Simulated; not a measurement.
**Si2F (doublet): one geometry, many settings**

What do other methods and options give for Si2F (doublet) at this geometry, and how long do they take?

Method: the settings change from run to run; program: unnamed code, Gaussian basis.

29 further runs of the same task are left out: 8 for a known fault of the program, 7 that didn't finish, 14 set aside as unsound or not needed.

### Step 1. What is computed

The geometry is a PBE0/def2-TZVP stationary point (not a proven minimum).

3 atoms, charge 0, spin multiplicity 2.

Atoms are counted from 1 here; the program's logs count them from 0.

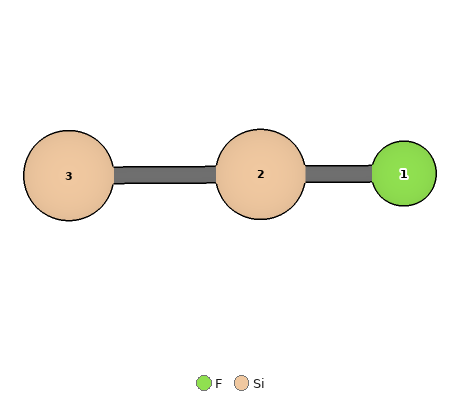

The structure; fluorine green, silicon light orange; atoms are numbered from 1 in the order of the file.

### Step 2. CISD/cc-pVDZ

Contents of in.yaml:

```yaml
crystal:
  periodic: [false, false, false]
  atoms:
    - {symbol: F, position_ang: [0.000000, 0.000000, -1.771600]}
    - {symbol: Si, position_ang: [0.000000, 0.000000, -0.179400]}
    - {symbol: Si, position_ang: [0.000000, 0.000000, 1.951000]}
basis:
  gaussian: {orbitals: cc-pVDZ}
magnetization: {spin_polarized: false, initial_magnetization: 1}
correlation: {active_space: {ras: {orbitals: [7, 1, 31], electrons: 15, max_holes: 2, max_particles: 2}, fixed_orbitals: true}}
accuracy: high
scf: {lower_state_search: off}
```

Run with:

```sh
> dft run in.yaml --threads 1 --pin off --events-out ev --progress --plain --max-ram 2393MiB
```

Log:

```text
Functional definition: HF
  name "HF"
  cite "Fock, Z. Phys. 61, 126 (1930) doi:10.1007/BF01340294"
  parent pbe
  exchange = exact_x
  correlation = 0
these checks for a lower state are left out or cut short: stability, starts, cluster_reference, orbital_swaps, neighbouring_geometries, increment
959 factors; integrals over basis functions are off by at most 3.0e-9 eV
mean field evaluation 1: about -18426.9614 eV, gradient 2.2e1 eV
mean field evaluation 2: about -18426.9943 eV, gradient 2.2e1 eV
mean field evaluation 4: about -18428.0934 eV, gradient 1.7e0 eV
mean field evaluation 8: about -18428.1338 eV, gradient 3.9e-1 eV
mean field evaluation 16: about -18428.1363 eV, gradient 8.8e-7 eV
mean field -18428.13634634 eV, -677.2215196884 hartree, gradient 3.9e-8 eV, S^2 0.750000; 0 other end points of the search recorded, 0 dependent functions left out
reference -18428.13634634 eV, -677.2215196884 hartree; 19, 18 occupied and 31, 32 virtual orbitals, 959 factors
state -18437.08210735 eV, -677.5502703419 hartree
Total energy: -18437.08210735 eV, -677.5502703419 hartree
Checks for a lower state left out: stability, starts, cluster_reference, orbital_swaps, neighbouring_geometries, increment
```

Wall time 6 s (1 thread of Arm Neoverse V2, shared host).

From the report: 32,475 determinants.

### Step 3. CCSD(T) on UHF/STO-3G

Contents of in.yaml:

```yaml
crystal:
  periodic: [false, false, false]
  atoms:
    - {symbol: F, position_ang: [0.000000, 0.000000, -1.771600]}
    - {symbol: Si, position_ang: [0.000000, 0.000000, -0.179400]}
    - {symbol: Si, position_ang: [0.000000, 0.000000, 1.951000]}
basis:
  gaussian: {orbitals: STO-3G}
magnetization: {spin_polarized: true, initial_magnetization: 1}
correlation: {method: ccsd_t, electrons: outside_noble_gas, diis_vectors: 2}
```

Same command.

Log:

```text
Functional definition: HF
  name "HF"
  cite "Fock, Z. Phys. 61, 126 (1930) doi:10.1007/BF01340294"
  parent pbe
  exchange = exact_x
  correlation = 0
259 factors; integrals over basis functions are off by at most 2.4e-5 eV
mean field evaluation 1: about -18204.0879 eV, gradient 1.1e1 eV
mean field evaluation 2: about -18204.1220 eV, gradient 1.1e1 eV
mean field evaluation 4: about -18205.2771 eV, gradient 1.4e0 eV
mean field evaluation 8: about -18205.3223 eV, gradient 1.4e-1 eV
mean field evaluation 16: about -18205.9956 eV, gradient 4.8e-4 eV
mean field evaluation 32: about -18205.9678 eV, gradient 8.6e-5 eV
mean field evaluation 64: about -18205.3707 eV, gradient 2.9e-1 eV
mean field evaluation 96: about -18205.9933 eV, gradient 2.2e-6 eV
mean field evaluation 128: about -18205.3185 eV, gradient 2.1e-3 eV
mean field evaluation 160: about -18205.9678 eV, gradient 1.9e-3 eV
mean field evaluation 192: about -18204.1426 eV, gradient 4.8e-2 eV
mean field evaluation 224: about -18205.0313 eV, gradient 3.4e0 eV
mean field evaluation 256: about -18204.1425 eV, gradient 2.6e-2 eV
mean field evaluation 288: about -18202.8173 eV, gradient 1.1e-3 eV
mean field evaluation 320: about -18202.6249 eV, gradient 1.1e-1 eV
mean field evaluation 352: about -18205.2782 eV, gradient 1.4e0 eV
mean field evaluation 384: about -18204.1423 eV, gradient 2.8e-2 eV
mean field evaluation 416: about -18202.5195 eV, gradient 6.8e-1 eV
mean field evaluation 448: about -18202.3701 eV, gradient 3.8e-2 eV
mean field evaluation 480: about -18204.1422 eV, gradient 5.3e-2 eV
mean field evaluation 512: about -18202.6265 eV, gradient 4.2e-2 eV
mean field evaluation 544: about -18202.5052 eV, gradient 1.5e-3 eV
mean field evaluation 576: about -18202.6253 eV, gradient 1.4e-4 eV
mean field -18205.99327815 eV, -669.0579125066 hartree, gradient 1.9e-6 eV, S^2 1.442631; 17 other end points of the search recorded, 0 dependent functions left out
determinant -18205.99327815 eV, -669.0579125066 hartree, with singles and doubles -18209.09295187 eV, -669.1718234146 hartree
determinant -18205.96781298 eV, -669.0569766789 hartree, with singles and doubles -18209.11446217 eV, -669.1726139036 hartree
determinant -18205.33996196 eV, -669.0339035795 hartree, with singles and doubles -18209.16878114 eV, -669.1746100889 hartree
determinant -18204.14240400 eV, -668.9898941363 hartree, with singles and doubles -18206.49876193 eV, -669.0764886930 hartree
determinant -18202.81726336 eV, -668.9411961159 hartree, with singles and doubles -18205.66603884 eV, -669.0458866838 hartree
determinant -18202.62527406 eV, -668.9341406393 hartree, with singles and doubles -18205.09229649 eV, -669.0248020411 hartree
determinant -18202.50521855 eV, -668.9297286807 hartree, with singles and doubles -18205.73378417 eV, -669.0483762785 hartree
determinant -18205.99327815 eV, -669.0579125066 hartree, with singles and doubles -18209.17467286 eV, -669.1748266057 hartree
determinant -18205.96781298 eV, -669.0569766789 hartree, with singles and doubles -18209.17084040 eV, -669.1746857656 hartree
determinant -18205.33996196 eV, -669.0339035795 hartree, with singles and doubles -18209.17267236 eV, -669.1747530887 hartree
11 core orbitals not correlated: weight in the atoms' cores, before any rotation towards them, 0.999 or more for the frozen orbitals, at most 0.000 for the correlated occupied ones
reference -18205.96781298 eV, -669.0569766789 hartree; 8, 7 occupied and 4, 5 virtual orbitals, 259 factors
second order -1.95037883 eV of doubles, -0.00000000 eV of singles
cycle   1  -3.20302803 eV  change   -6.1e-7 eV  update   4.8e-6
perturbative correction -0.23330403 eV, -0.0085737649 hartree
Total energy: -18209.40414504 eV, -669.1832595528 hartree
```

Wall time 1.4 s (1 thread of Arm Neoverse V2, shared host).

From the report: ⟨S²⟩ of the determinant 1.401 (pure doublet: 0.75); correlation -3.4363 eV; T1 0.093; largest double amplitude 0.31. The determinant is far from a pure spin state, so its energy mixes those of several spin states (harmless only where they are near-degenerate, as at dissociation).

### Step 4. CCSD on UHF/6-31G

in.yaml: that of step 3 with these lines changed.

```diff
@@ -7,4 +7,5 @@
 basis:
-  gaussian: {orbitals: STO-3G}
+  gaussian: {orbitals: 6-31G}
 magnetization: {spin_polarized: true, initial_magnetization: 1}
-correlation: {method: ccsd_t, electrons: outside_noble_gas, diis_vectors: 2}
+correlation: {method: ccsd, electrons: outside_noble_gas}
+output: {forces: true}
```

The command is unchanged.

Log:

```text
Functional definition: HF
  name "HF"
  cite "Fock, Z. Phys. 61, 126 (1930) doi:10.1007/BF01340294"
  parent pbe
  exchange = exact_x
  correlation = 0
355 factors; integrals over basis functions are off by at most 1.1e-4 eV
mean field evaluation 1: about -18423.5829 eV, gradient 1.6e1 eV
mean field evaluation 2: about -18423.6940 eV, gradient 1.6e1 eV
mean field evaluation 4: about -18424.8032 eV, gradient 1.2e0 eV
mean field evaluation 8: about -18424.8496 eV, gradient 1.6e-1 eV
mean field evaluation 16: about -18424.9732 eV, gradient 8.8e-1 eV
mean field evaluation 32: about -18424.8494 eV, gradient 1.6e-1 eV
mean field evaluation 64: about -18424.9317 eV, gradient 1.2e-1 eV
mean field evaluation 96: about -18424.9881 eV, gradient 3.6e-5 eV
mean field evaluation 128: about -18422.3478 eV, gradient 5.8e0 eV
mean field evaluation 160: about -18424.8127 eV, gradient 2.7e0 eV
mean field evaluation 192: about -18422.8012 eV, gradient 1.0e-1 eV
mean field evaluation 224: about -18422.9554 eV, gradient 1.4e-3 eV
mean field evaluation 256: about -18422.9554 eV, gradient 1.0e-3 eV
mean field evaluation 288: about -18422.8853 eV, gradient 1.2e-1 eV
mean field evaluation 320: about -18421.0490 eV, gradient 1.4e-2 eV
mean field evaluation 352: about -18422.3209 eV, gradient 6.7e-1 eV
mean field evaluation 384: about -18422.2658 eV, gradient 3.9e-2 eV
mean field evaluation 416: about -18421.6120 eV, gradient 8.4e-1 eV
mean field evaluation 448: about -18421.6726 eV, gradient 9.5e-2 eV
mean field evaluation 480: about -18420.8961 eV, gradient 2.1e0 eV
mean field evaluation 512: about -18424.8478 eV, gradient 1.4e-2 eV
mean field evaluation 544: about -18422.8864 eV, gradient 3.9e-2 eV
mean field evaluation 576: about -18422.9539 eV, gradient 1.3e-1 eV
mean field evaluation 608: about -18422.9554 eV, gradient 1.1e-3 eV
mean field evaluation 640: about -18422.0840 eV, gradient 2.7e-1 eV
mean field evaluation 672: about -18422.0252 eV, gradient 4.5e-1 eV
mean field evaluation 704: about -18422.0386 eV, gradient 1.6e-1 eV
mean field evaluation 736: about -18422.7741 eV, gradient 8.0e-1 eV
mean field -18424.98809202 eV, -677.1058234763 hartree, gradient 1.8e-6 eV, S^2 1.187233; 14 other end points of the search recorded, 0 dependent functions left out
determinant -18424.98809202 eV, -677.1058234763 hartree, with singles and doubles -18431.23126790 eV, -677.3352559579 hartree
determinant -18424.93378562 eV, -677.1038277530 hartree, with singles and doubles -18431.23450542 eV, -677.3353749347 hartree
determinant -18422.95541404 eV, -677.0311239382 hartree, with singles and doubles -18428.55870043 eV, -677.2370409149 hartree
determinant -18422.88651837 eV, -677.0285920691 hartree, with singles and doubles -18428.90073166 eV, -677.2496103311 hartree
determinant -18422.80266338 eV, -677.0255104551 hartree, with singles and doubles -18428.87437793 eV, -677.2486418491 hartree
determinant -18422.36285606 eV, -677.0093478341 hartree, with singles and doubles -18428.42774786 eV, -677.2322284970 hartree
determinant -18422.26594718 eV, -677.0057864984 hartree, with singles and doubles -18428.84186437 eV, -677.2474469980 hartree
determinant -18421.67355548 eV, -676.9840165053 hartree, with singles and doubles -18427.40742153 eV, -677.1947321957 hartree
determinant -18424.98809202 eV, -677.1058234763 hartree, with singles and doubles -18431.24195372 eV, -677.3356486546 hartree
determinant -18424.93378562 eV, -677.1038277530 hartree, with singles and doubles -18431.24851255 eV, -677.3358896872 hartree
determinant -18424.84788329 eV, -677.1006709003 hartree, with singles and doubles -18431.25346785 eV, -677.3360717912 hartree
determinant -18424.84788329 eV, -677.1006709003 hartree, with singles and doubles -18431.25372571 eV, -677.3360812672 hartree
11 core orbitals not correlated: weight in the atoms' cores, before any rotation towards them, 1.000 or more for the frozen orbitals, at most 0.000 for the correlated occupied ones
reference -18424.84788329 eV, -677.1006709003 hartree; 8, 7 occupied and 16, 17 virtual orbitals, 355 factors
second order -6.03437074 eV of doubles, -0.00000000 eV of singles
cycle   1  -6.40584301 eV  change   -5.9e-7 eV  update   4.0e-6
cycle   2  -6.40584320 eV  change   -1.9e-7 eV  update   2.9e-6
cycle   3  -6.40584420 eV  change   -1.0e-6 eV  update   1.9e-6
cycle   4  -6.40584312 eV  change    1.1e-6 eV  update   7.7e-7
the calculation of the forces begins
Total energy: -18431.25372641 eV, -677.3360812930 hartree
Atom 0 at     0.000000     0.000000    -1.771600 Å, force    -0.000000     0.000000    -4.174506 eV/Å
Atom 1 at     0.000000     0.000000    -0.179400 Å, force    -0.000000    -0.000000     1.998890 eV/Å
Atom 2 at     0.000000     0.000000     1.951000 Å, force     0.000000     0.000000     2.175615 eV/Å
Dipole moment:    -0.000000     0.000000     0.197104 e Å
```

Run time: 4.2 s. Hardware: 1 thread of Arm Neoverse V2, shared host.

From the report: ⟨S²⟩ of the determinant 0.760 (pure doublet: 0.75); correlation -6.4058 eV; T1 0.021; largest double amplitude 0.16.

### Step 5. BCCD on ROHF/STO-3G

Contents of in.yaml:

```yaml
crystal:
  periodic: [false, false, false]
  atoms:
    - {symbol: F, position_ang: [0.000000, 0.000000, -1.771600]}
    - {symbol: Si, position_ang: [0.000000, 0.000000, -0.179400]}
    - {symbol: Si, position_ang: [0.000000, 0.000000, 1.951000]}
basis:
  gaussian: {orbitals: STO-3G}
magnetization: {spin_polarized: false, initial_magnetization: 1}
correlation: {method: bccd, electrons: outside_noble_gas, diis_vectors: 4}
accuracy: high
scf: {omitted_lower_state_checks: [cluster_reference]}
```

Launched as before.

Log:

```text
Functional definition: HF
  name "HF"
  cite "Fock, Z. Phys. 61, 126 (1930) doi:10.1007/BF01340294"
  parent pbe
  exchange = exact_x
  correlation = 0
these checks for a lower state are left out or cut short: cluster_reference
401 factors; integrals over basis functions are off by at most 2.8e-8 eV
mean field evaluation 1: about -18204.0398 eV, gradient 1.6e1 eV
mean field evaluation 2: about -18204.0811 eV, gradient 1.6e1 eV
mean field evaluation 4: about -18205.2575 eV, gradient 2.3e0 eV
mean field evaluation 8: about -18205.3109 eV, gradient 1.6e-1 eV
mean field evaluation 16: about -18205.3403 eV, gradient 3.5e-2 eV
mean field evaluation 32: about -18205.3404 eV, gradient 6.9e-6 eV
mean field -18205.34035678 eV, -669.0339180888 hartree, gradient 3.0e-8 eV, S^2 0.750000; 4 other end points of the search recorded, 0 dependent functions left out
11 core orbitals not correlated: weight in the atoms' cores, before any rotation towards them, 0.999 or more for the frozen orbitals, at most 0.000 for the correlated occupied ones
reference -18205.34035678 eV, -669.0339180888 hartree; 8, 7 occupied and 4, 5 virtual orbitals, 401 factors
second order -3.11289809 eV of doubles, -0.00532457 eV of singles
cycle   1  -3.32514138 eV  change   -2.1e-1 eV  update   1.4e-1
cycle   2  -3.64464961 eV  change   -3.2e-1 eV  update   7.9e-2
cycle   3  -3.80542619 eV  change   -1.6e-1 eV  update   5.5e-2
cycle   4  -3.79009625 eV  change    1.5e-2 eV  update   2.4e-2
cycle   5  -3.79294255 eV  change   -2.8e-3 eV  update   1.4e-2
cycle   6  -3.79667713 eV  change   -3.7e-3 eV  update   7.4e-3
cycle   7  -3.79362149 eV  change    3.1e-3 eV  update   5.1e-3
cycle   8  -3.79475830 eV  change   -1.1e-3 eV  update   2.9e-3
cycle   9  -3.79404858 eV  change    7.1e-4 eV  update   1.3e-3
cycle  10  -3.79504969 eV  change   -1.0e-3 eV  update   6.7e-4
cycle  11  -3.79461885 eV  change    4.3e-4 eV  update   3.8e-4
cycle  12  -3.79502667 eV  change   -4.1e-4 eV  update   2.2e-4
cycle  13  -3.79497769 eV  change    4.9e-5 eV  update   1.3e-4
cycle  14  -3.79505703 eV  change   -7.9e-5 eV  update   8.8e-5
cycle  15  -3.79508363 eV  change   -2.7e-5 eV  update   6.4e-5
cycle  16  -3.79508188 eV  change    1.7e-6 eV  update   4.2e-5
cycle  17  -3.79507972 eV  change    2.2e-6 eV  update   2.9e-5
cycle  18  -3.79506077 eV  change    1.9e-5 eV  update   2.0e-5
cycle  19  -3.79505857 eV  change    2.2e-6 eV  update   1.2e-5
cycle  20  -3.79505435 eV  change    4.2e-6 eV  update   8.0e-6
cycle  21  -3.79505594 eV  change   -1.6e-6 eV  update   4.7e-6
cycle  22  -3.79505797 eV  change   -2.0e-6 eV  update   2.9e-6
cycle  23  -3.79505988 eV  change   -1.9e-6 eV  update   2.0e-6
cycle  24  -3.79506088 eV  change   -1.0e-6 eV  update   1.2e-6
cycle  25  -3.79506093 eV  change   -4.6e-8 eV  update   9.7e-7
cycle  26  -3.79506088 eV  change    5.3e-8 eV  update   7.3e-7
cycle  27  -3.79506045 eV  change    4.3e-7 eV  update   4.9e-7
cycle  28  -3.79505998 eV  change    4.6e-7 eV  update   3.6e-7
cycle  29  -3.79506007 eV  change   -8.5e-8 eV  update   2.4e-7
cycle  30  -3.79506010 eV  change   -3.2e-8 eV  update   1.5e-7
cycle  31  -3.79506017 eV  change   -7.2e-8 eV  update   1.0e-7
cycle  32  -3.79506017 eV  change    2.4e-9 eV  update   7.9e-8
cycle  33  -3.79506036 eV  change   -1.9e-7 eV  update   5.9e-8
cycle  34  -3.79506103 eV  change   -6.7e-7 eV  update   2.5e-7
cycle  35  -3.79506114 eV  change   -1.0e-7 eV  update   1.2e-7
cycle  36  -3.79506113 eV  change    1.6e-9 eV  update   7.3e-8
cycle  37  -3.79506124 eV  change   -1.0e-7 eV  update   3.5e-8
cycle  38  -3.79506125 eV  change   -1.5e-8 eV  update   1.6e-8
cycle  39  -3.79506126 eV  change   -1.2e-8 eV  update   7.1e-9
cycle  40  -3.79506127 eV  change  -9.3e-10 eV  update   4.1e-9
cycle  41  -3.79506127 eV  change  -6.7e-10 eV  update   2.5e-9
cycle  42  -3.79506127 eV  change   -1.2e-9 eV  update   1.6e-9
WARN: the results are in doubt because among natural orbitals full CI differs from the method by -0.112 eV
Total energy: -18209.13541805 eV, -669.1733840180 hartree
In doubt: among natural orbitals full CI differs from the method by -0.112 eV
Checks for a lower state left out: cluster_reference
```

Wall time 0.66 s (1 thread of Arm Neoverse V2, shared host).

From the report: correlation -3.7951 eV; largest double amplitude 0.23. Mind the lines of doubt at the end of the log.

### Step 6. BCCD(T) on ROHF/cc-pVDZ

Contents of in.yaml:

```yaml
crystal:
  periodic: [false, false, false]
  atoms:
    - {symbol: F, position_ang: [0.000000, 0.000000, -1.771600]}
    - {symbol: Si, position_ang: [0.000000, 0.000000, -0.179400]}
    - {symbol: Si, position_ang: [0.000000, 0.000000, 1.951000]}
basis:
  gaussian: {orbitals: cc-pVDZ}
magnetization: {spin_polarized: false, initial_magnetization: 1}
correlation: {method: bccd_t, electrons: valence, diis_vectors: 12}
```

The command is unchanged.

Log:

```text
Functional definition: HF
  name "HF"
  cite "Fock, Z. Phys. 61, 126 (1930) doi:10.1007/BF01340294"
  parent pbe
  exchange = exact_x
  correlation = 0
499 factors; integrals over basis functions are off by at most 8.6e-4 eV
mean field evaluation 1: about -18426.9560 eV, gradient 2.2e1 eV
mean field evaluation 2: about -18426.9932 eV, gradient 2.2e1 eV
mean field evaluation 4: about -18428.0919 eV, gradient 1.7e0 eV
mean field evaluation 8: about -18428.1337 eV, gradient 3.9e-1 eV
mean field evaluation 16: about -18428.1362 eV, gradient 1.1e-6 eV
mean field evaluation 32: about -18428.1362 eV, gradient 2.9e-6 eV
mean field evaluation 64: about -18425.1702 eV, gradient 3.5e-3 eV
mean field evaluation 96: about -18423.9723 eV, gradient 2.5e1 eV
mean field evaluation 128: about -18425.3478 eV, gradient 1.8e-3 eV
mean field evaluation 160: about -18425.1702 eV, gradient 2.6e-4 eV
mean field -18428.13624040 eV, -677.2215157954 hartree, gradient 1.1e-6 eV, S^2 0.750000; 4 other end points of the search recorded, 0 dependent functions left out
mean field evaluation 192: about -18428.2753 eV, gradient 6.3e-4 eV
mean field evaluation 224: about -18427.9954 eV, gradient 1.9e0 eV
determinant -18428.13624040 eV, -677.2215157954 hartree, with singles and doubles -18438.24204457 eV, -677.5928972486 hartree
determinant -18425.34780657 eV, -677.1190427422 hartree, with singles and doubles -18435.52417631 eV, -677.4930174325 hartree
determinant -18425.17024042 eV, -677.1125173063 hartree, with singles and doubles -18435.64257283 eV, -677.4973684241 hartree
11 core orbitals not correlated: weight in the atoms' cores, before any rotation towards them, 1.000 or more for the frozen orbitals, at most 0.000 for the correlated occupied ones
reference -18428.13624040 eV, -677.2215157954 hartree; 8, 7 occupied and 31, 32 virtual orbitals, 499 factors
second order -9.41438914 eV of doubles, -0.03691623 eV of singles
cycle   1  -10.06846425 eV  change    3.7e-2 eV  update   1.1e-2
cycle   2  -10.07153830 eV  change   -3.1e-3 eV  update   3.4e-3
cycle   3  -10.07177943 eV  change   -2.4e-4 eV  update   1.5e-3
cycle   4  -10.07016435 eV  change    1.6e-3 eV  update   7.6e-4
cycle   5  -10.07024407 eV  change   -8.0e-5 eV  update   4.2e-4
cycle   6  -10.07052620 eV  change   -2.8e-4 eV  update   1.8e-4
cycle   7  -10.07047050 eV  change    5.6e-5 eV  update   7.9e-5
cycle   8  -10.07045280 eV  change    1.8e-5 eV  update   4.5e-5
cycle   9  -10.07043253 eV  change    2.0e-5 eV  update   2.9e-5
cycle  10  -10.07043571 eV  change   -3.2e-6 eV  update   1.6e-5
perturbative correction -0.42401930 eV, -0.0155824217 hartree
Total energy: -18438.63069541 eV, -677.6071799035 hartree
```

Run time: 3.9 s. Hardware: 1 thread of Arm Neoverse V2, shared host.

From the report: correlation -10.4945 eV; largest double amplitude 0.13.

(Part 1 of 2 ends here.)
